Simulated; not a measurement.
## C (Fd-3m):B_C, thermodynamic levels from a 128-atom cell

Wanted: the transition levels of a substitutional impurity in C (Fd-3m), from a cell of 128 host atoms with 1 C taken out and 1 B put in.

Calculated with an electronic-structure code; place-levels on PBEsol runs: charge-transition levels and formation energies with image-charge correction and potential alignment at the atomic sites; PAW set soft_1.

The experiments to compare with:

For C, diamond (bulk crystal), “Fermi level pinning by defects can explain the large reported carbon 1s binding energy variations in diamond” (2019, arxiv:1902.02958) quotes earlier work: band gap (band gap, experimental literature value) 5.5 eV [literature value quoted in passing in the introduction; temperature not stated].

Report form: the programs' logs are mostly left out.

## Step 1: Set-up

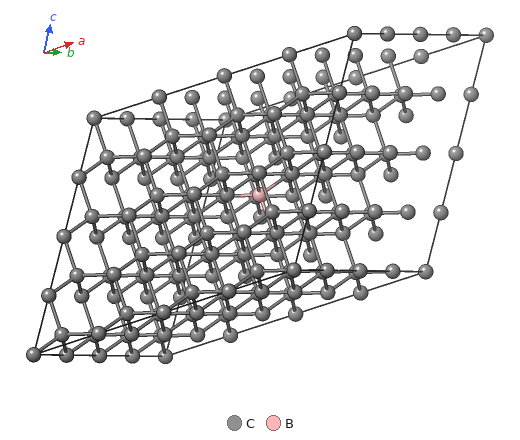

The starting structure, seen slightly off an axis (carbon grey, boron pink). Bonds to atoms that aren't drawn are left out. Some periodic images of atoms are drawn too.

The cell holds 128 atoms: 127 C and 1 B. Cell: a = 10.052 Å, b = 10.052 Å, c = 10.052 Å, α = 60.0°, β = 60.0°, γ = 60.0°. It derives from C (space group Fd-3m). Nearest the centre at fractional (0.500, 0.500, 0.500): B85 at 0.00 Å, C86 at 1.54 Å, C54 at 1.54 Å, C78 at 1.54 Å, C84 at 1.54 Å, C53 at 2.51 Å, C55 at 2.51 Å, C83 at 2.51 Å.

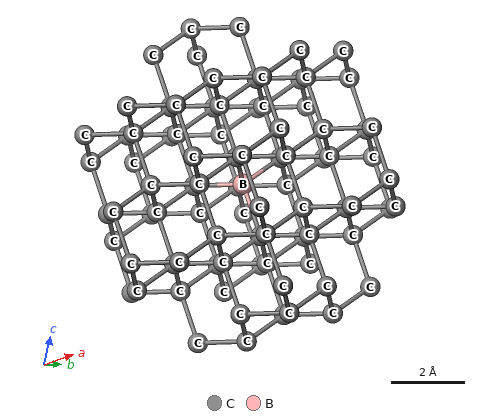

The atoms within 5 Å of the centre.

The host's dielectric constants go in as inputs: 5.87 for the electrons alone, 5.87 with the ions, from a response run on this crystal (DFPT, PBEsol) at that run's own cell.

The cell's shortest repeat is 10.1 Å.

## Step 2: Charge states

Levels follow from differences of total energies between charge states, each relaxed by itself.

Random displacements of about 0.05 Å break the site symmetry at the start, so that the relaxation can reach a distorted minimum if there is one. Forces are taken at one point at (¼, ¼, ¼). The cell holds 1 electron more than the neutral one, with a uniform background that keeps it neutral on the whole.

The sampling was tested on the host first: at the k-points planned (1x1x1 shifted 0.25 0.25 0.25) its energy lies 0.034 eV an atom from the dense-mesh value, so the final energies take a denser sampling.

One state's input; the others differ in charge, spin, start and seed, and in occupations where the table says so.

Contents of qm1.relax/input.yaml:

```yaml
crystal:
  lattice:
    - [0.0, 1.77688093, 1.77688093]
    - [1.77688093, 0.0, 1.77688093]
    - [1.77688093, 1.77688093, 0.0]
  atoms:
    - { symbol: C, position: [0.0, 0.0, 0.0] }
    - { symbol: C, position: [0.25, 0.25, 0.25] }
  supercell: [4, 4, 4]
  defects: [{ substitution: { at: 84, symbol: B } }]
total_charge: -1
basis:
  ecutwfc: 420
  xc_grid: 2
hamiltonian:
  xc: pbesol
  pseudopotentials: { kind: paw, paw: { folder: soft_1 }, xc_functional: pbe }
kpoints:
  mp_grid: { grid: [1, 1, 1], shift: [0.25, 0.25, 0.25] }
scf:
  occupations: { method: fixed }
  max_iter: 60
output:
  forces: true
  charged_corrections: { epsilon: 5.87, static_epsilon: 5.87 }
relax:
  f_tol: 0.02
  max_steps: 80
  random_displacement: { amplitude: 0.05, seed: 2410 }
checkpoint:
  write: "../qm1.relax.run"
  compress: false
  write_wavefunctions: true
  write_every: 100000
```

Started as:

```console
dft run input.yaml --threads 4 --pin off --max-ram 7536MiB --backend cpu --events-out ev --progress --plain --runs-dir out
```

Defect states can disperse in a cell of this size, so the energy is taken again at a 2×2×2 shifted mesh, on the relaxed structure.

The run of this state that the levels use, under PBEsol:

Contents of qm1.point/input.yaml:

```yaml
crystal:
  checkpoint: "../qm1.relax.run"
  host: checkpoint
total_charge: -1
basis:
  ecutwfc: 420
  xc_grid: 2
hamiltonian:
  xc: pbesol
  pseudopotentials: { kind: paw, paw: { folder: soft_1 }, xc_functional: pbe }
kpoints:
  mp_grid: { grid: [2, 2, 2], shift: [0.5, 0.5, 0.5] }
scf:
  occupations: { method: fermi_dirac, width: 0.01 }
  max_iter: 60
output:
  forces: true
  eigenvalues: true
  charged_corrections:
    epsilon: 5.87
    static_epsilon: 5.87
    defect_position: [0.5, 0.5, 0.5]
  eigenstates: { localisation: true }
  populations: true
  band_densities: [{ bands: [v1, v1] }, { bands: [c1, c1] }]
  write_density: true
  write_potential: true
  volumetric_format: npy
checkpoint:
  read: "../qm1.relax.run"
  write: "../qm1.point.run"
  compress: false
  write_wavefunctions: false
  write_every: 100000
```

Relaxations under PBEsol at one point at (¼, ¼, ¼); times on 4 threads of Arm Neoverse V1, shared host:

| charge | moment (μB) | occupations | outcome | steps | largest displacement against the far atoms (Å) | time |
| --- | --- | --- | --- | --- | --- | --- |
| −1 | 0 | fixed | converged | 5 | 0.04 | 75 s |
| 0 | 1 | fixed | converged | 11 | 0.05 | 4.9 min |
| +1 | 0 | fixed | converged | 16 | 0.06 | 3.3 min |
| +1 | 2 | fixed | converged | 6 | 0.05 | 2.7 min |

Single points under PBEsol at a 2×2×2 shifted mesh; times on 4 threads of Arm Neoverse V1, shared host:

| charge | moment (μB) | occupations | outcome | time |
| --- | --- | --- | --- | --- |
| −1 | 0 | fermi-dirac | converged | 2.1 min |
| 0 | 1 | fermi-dirac | converged | 4.1 min |
| +1 | 0 | fermi-dirac | converged | 2.2 min |
| +1 | 2 | fermi-dirac | converged | 4.6 min |

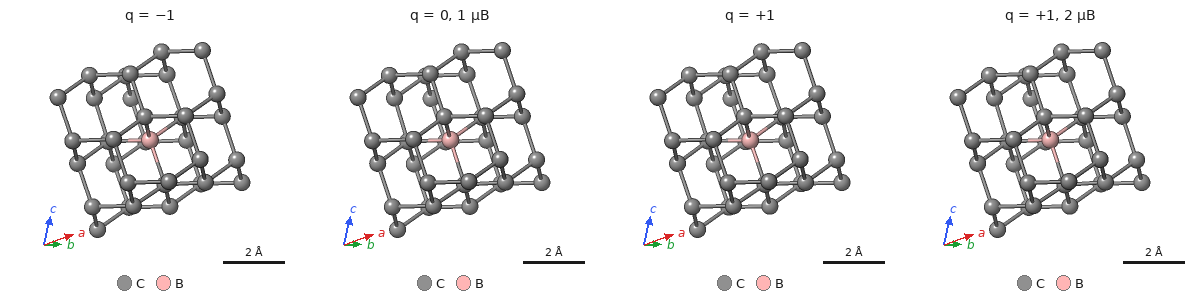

The structures near the centre after relaxation with PBEsol, by charge.

Distances (Å) from B85 to the nearest atoms after relaxation with PBEsol:

| charge | moment (μB) | 1. | 2. | 3. | 4. | 5. | 6. |
| --- | --- | --- | --- | --- | --- | --- | --- |
| −1 | 0 | C 1.58 | C 1.58 | C 1.58 | C 1.58 | C 2.52 | C 2.52 |
| 0 | 1 | C 1.57 | C 1.57 | C 1.57 | C 1.61 | C 2.51 | C 2.51 |
| +1 | 0 | C 1.56 | C 1.57 | C 1.57 | C 1.64 | C 2.50 | C 2.50 |
| +1 | 2 | C 1.56 | C 1.59 | C 1.59 | C 1.59 | C 2.51 | C 2.51 |

## Step 3: Placing the levels, PBEsol

A charged cell interacts with its images and the background, and its potential has another zero than the host's. place-levels removes the first by a point-charge model, screened by the static dielectric constant since the ions have relaxed around the charge, and the second by comparing potentials at atoms far from the defect.

The host is a run of the defect-free crystal in the same cutoffs, grids and k-points, so that basis and sampling errors cancel in part in the differences. The host is run in a cell of 2 atoms on a matching mesh. Its band edges are searched through the zone by a band path, so the gap is smaller than, or equal to, that on the mesh. Chemical potentials are energies per atom of C (diamond) and B (alpha-rhombohedral (B12)), run with the same functional and cutoff. Carbon is taken as diamond, which semilocal functionals can put about 0.1 eV an atom over graphite.

Contents of levels.point.yaml:

```yaml
host:
  run: host.point.run
states: [qm1.point.run, q0_M1.point.run, qp1.point.run, qp1_M2.point.run]
geometry_from:
  qm1.point.run: qm1.relax.run
  q0_M1.point.run: q0_M1.relax.run
  qp1.point.run: qp1.relax.run
  qp1_M2.point.run: qp1_M2.relax.run
  host.point.run: host.relax.run
chemical_potentials:
  C:
    energy: -246.668769
    dataset: "<sha256 of the dataset>"
  B:
    energy: -152.669504
    dataset: <sha256 of the dataset>
epsilon: 5.87
static_epsilon: 5.87
vertical:
  - { from: qm1.point.run, to: qm1.point_neutral.run }
  - { from: qp1.point.run, to: qp1.point_neutral.run }
  - { from: qp1_M2.point.run, to: qp1_M2.point_neutral.run }
```

Started as:

```console
dft place-levels levels.point.yaml -- --threads 4 --pin off --max-ram 7536MiB
```

Elapsed: 0.67 s, on 4 threads of Arm Neoverse V1, shared host.

Levels between the charges placed, in eV above the valence top:

|  | gap (eV) | (+1/0) | (0/−1) |
| --- | --- | --- | --- |
| PBEsol | 4.02 | -0.03 | 0.18 |

Corrections by state:

| charge | moment (μB) | image terms and alignment (eV) | band filling (eV) | ε used | over the lowest of its charge, as the program ranks them, band filling apart (eV) |
| --- | --- | --- | --- | --- | --- |
| +1 | 0.0 | 0.147 | -0.400 | 5.87 | 0.000 |
| 0 | 1.0 | 0.000 | - | - | 0.000 |
| −1 | 0.0 | 0.393 | - | 5.87 | 0.000 |
| +1 | 2.0 | 0.143 | - | 5.87 | 0.162 |

The charged structures listed were also run neutral, and place-levels reads from each pair, by the potential or the spins, how wide the charge is by which they differ; that can be the carrier of either run.

| charge | rms radius (Å) | spread where it is widest against the cell (Å) | wide from (Å) | reading |
| --- | --- | --- | --- | --- |
| +1 | 4.6 | 2.98 | 1.42 | wide |
| −1 | 4.1 | 2.36 | 1.42 | wide |

The neutral runs of these pairs need not share the spin of the lowest neutral state, and very wide values only mean spread over the cell.

From the program's caveats on the states, each cut to its opening words:

- charge +1: it parts from the run at its places by a charge that spreads by about 3 Å along one vector (1.4 Å or more is wide), by its potential at epsilon 5.87, taken for [...]
- charge +1: a band-filling correction moves a carrier to the host's band edge, which changes its energy by -0.400 eV
- charge +1: its alignment with the host at atomic sites is doubtful: the mean over the far sites moves by +0.0626 eV from their farther parts to their nearer, more than [...]
- charge 0 (1 μB): its moments are held at its close (magnetization.spin_locking), by a field of 0.134 eV a Bohr magneton, and its energy and levels are of the state that this [...]
- charge −1: it parts from the run at its places by a charge that spreads by about 2.4 Å along one vector (1.4 Å or more is wide), by its potential at epsilon 5.87, taken [...]
- charge +1 (2 μB): how wide its charge is, is not read beside other atoms or cores, and a band state would take no correction
- charge +1 (2 μB): its alignment with the host at atomic sites is doubtful: the mean over the far sites moves by +0.0665 eV from their farther parts to their nearer, more than [...]
- charge +1 (2 μB): its moments are held at its close (magnetization.spin_locking), by a field of 0.206 eV a Bohr magneton, and its energy and levels are of the state that this [...]

Chemical potentials of the elements' reference phases, run alike. Formation energy by charge state (elemental references; gap 4.02 eV):

| charge | at valence top (eV) | at conduction bottom (eV) | correction included (eV) |
| --- | --- | --- | --- |
| +1 | 1.41 | 5.43 | -0.25 |
| 0 | 1.38 | 1.38 | 0.00 |
| −1 | 1.56 | -2.46 | 0.39 |

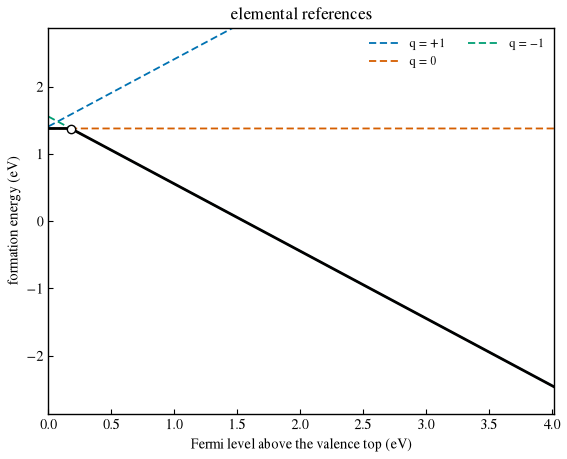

Formation energy against Fermi level; the thick line follows the lowest charge state and circles mark the transition levels.

The charge transition levels (eV, zero at the valence-band top of the host):

|  | conduction bottom | valence top |
| --- | --- | --- |
| B_C | 4.02 | 0.00 |

|  | level | energy (eV) |
| --- | --- | --- |
| B_C | (+1/0) | -0.03 |
| B_C | (0/−1) | 0.18 |

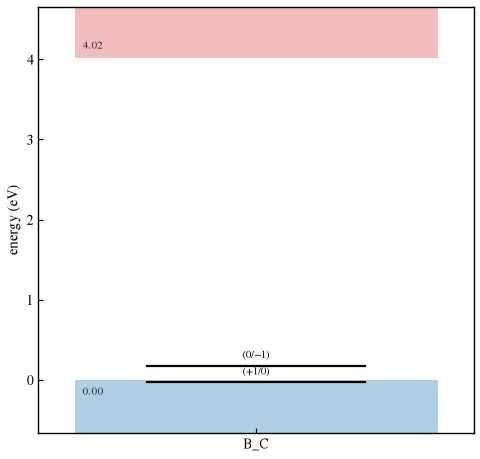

Charge transition levels. Shaded: valence and conduction bands.

## Step 4: Effect of the sampling

The relaxations' own energies give the levels at their sampling, for comparison.

Contents of levels.relax_mesh.yaml:

```yaml
host:
  run: host.relax.run
states: [qm1.relax.run, q0_M1.relax.run, qp1.relax.run, qp1_M2.relax.run]
chemical_potentials:
  C:
    energy: -246.668769
    dataset: "<sha256 of the dataset>"
  B:
    energy: -152.669504
    dataset: <sha256 of the dataset>
```

Started as:

```console
dft place-levels levels.relax_mesh.yaml -- --threads 4 --pin off --max-ram 7536MiB
```

The job ended after 0.2 s (4 threads).

Levels between neighbouring charges, in eV above the valence top:

|  | gap (eV) | (+1/0) | (0/−1) |
| --- | --- | --- | --- |
| one point at (¼, ¼, ¼) | 4.01 | -0.06 | 0.37 |
| a 2×2×2 shifted mesh | 4.02 | -0.03 | 0.18 |

Going from one point at (¼, ¼, ¼) to a 2×2×2 shifted mesh moves the levels that carry no band-filling term by up to 0.19 eV and formation energies against the elements by up to 0.19 eV; band-filling terms, which differ between samplings, are in these energies.

## Step 5: What came out

| Quantity | Value |
| --- | --- |
| gap of the host | 4.02 eV (PBEsol) |
| level (plus 1/0) | 0.03 eV below the valence top (-0.43 eV above the valence top without the band-filling term) |
| level (0/minus 1) | 0.18 eV above the valence top |
| lowest of the charges placed, just above the valence top (0.02 eV) | 0 |
| lowest of the charges placed, just below the conduction bottom (0.02 eV) | −1 |
| lowest formation energy at mid-gap of the charges run, elemental references | -0.45 eV |

**Reading.** Of the charges placed (−1, 0 and +1), the lowest changes at 0.18 eV (0/−1) above the valence top, in a gap of 4.02 eV. (0/−1) lies nearer to a band edge than the share of the finite-size correction in it (0.39 eV), and that correction holds for a localised charge alone. Charges below −1 were not placed, so these runs say nothing of levels that involve them. States placed: +1 at 0 μB and 2 μB; 0 at 1 μB; −1 at 0 μB. Other spin states or structures, where not listed, weren't placed. The program finds carriers beyond a band edge of the host and adds a band-filling term at charge +1 (-0.40 eV); steps to such a charge show no bound level, and a defect level inside a band would be read the same way. B is taken at its element; compounds, which aren't counted here, bound the chemical potentials and would shift these formation energies. Going from one point at (¼, ¼, ¼) to a 2×2×2 shifted mesh moves the levels that carry no band-filling term by up to 0.19 eV and formation energies against the elements by up to 0.19 eV; band-filling terms, which differ between samplings, are in these energies. The program doubts the alignment of potentials for at least one state, a sign that the cell is small. Keep in mind: PBEsol makes the gap too small and tends to spread out bound carriers; force components of up to 0.51 eV/Å remain in a run at the final settings.

Computed beside measured:

| quantity | measured | PBEsol |
| --- | --- | --- |
| band gap (least gap of the host) (eV) | 5.5 | 4.02 (-1.48 eV) |

Measured values from arxiv:1902.02958 (2019).

Verdict: The band gap is off by -1.48 eV: a clear miss. Local and semilocal functionals usually give gaps below the measured ones. Zero-point and thermal motion shift the measured gap.

[Logs are printed without paths, hosts, clocks, repeated set-up lines and the standing remarks that a program may print on its own settings, such as how far it seeks lower states.]

[Hosts, paths, dates, database ids (printed as entryN), source tags and the programs' standing remarks are cut or masked in the printed files.]

[Where a table of states has a column of steps, it counts the stored structures, which are thinned; the runs took as many ionic steps or more.]

[A defect's name tells the site on which it was built; relaxed atoms can leave that site.]

[For some hosts the program warned that the k-mesh of the response run may be too coarse for force constants and the static dielectric constant; such warnings are not shown here.]
